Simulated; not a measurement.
# Magnetic order in a calculation of MnTlF₃

MnTlF₃, monoclinic, space group Cm (No. 8). Collinear spins, PBEsol+U. Red arrows stand for moments up, blue ones for moments down; the arrows' direction in space is only a way to draw them. Other atoms are drawn small. Thin lines mark a cell that repeats in the calculation.

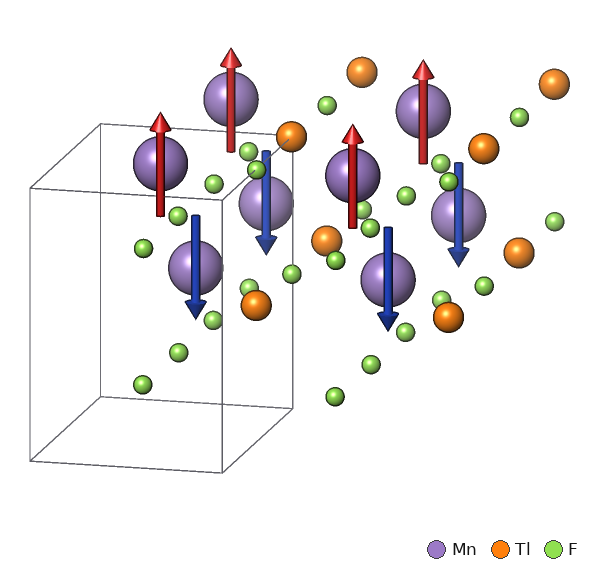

The Mn atoms carry 4.22 μB each, as the program attributes them to the atoms. Counted once each, as many moments point up as down, so the order is antiferromagnetic; the picture shows some atoms more than once. Seen from any one Mn atom, of the 6 Mn at 4.23 Å, 2 are parallel and 4 antiparallel; of the 12 Mn at 5.99 Å, 4 are parallel and 8 antiparallel. One run doesn't tell whether another order has a lower energy.

The run (SCF, PBEsol+U, spin-polarised, MnTlF3, 10 atoms, k-mesh 6×3×6, cutoff 420 eV) took 16 s on 4 threads of AMD EPYC 9R14 (Zen 4), shared host.
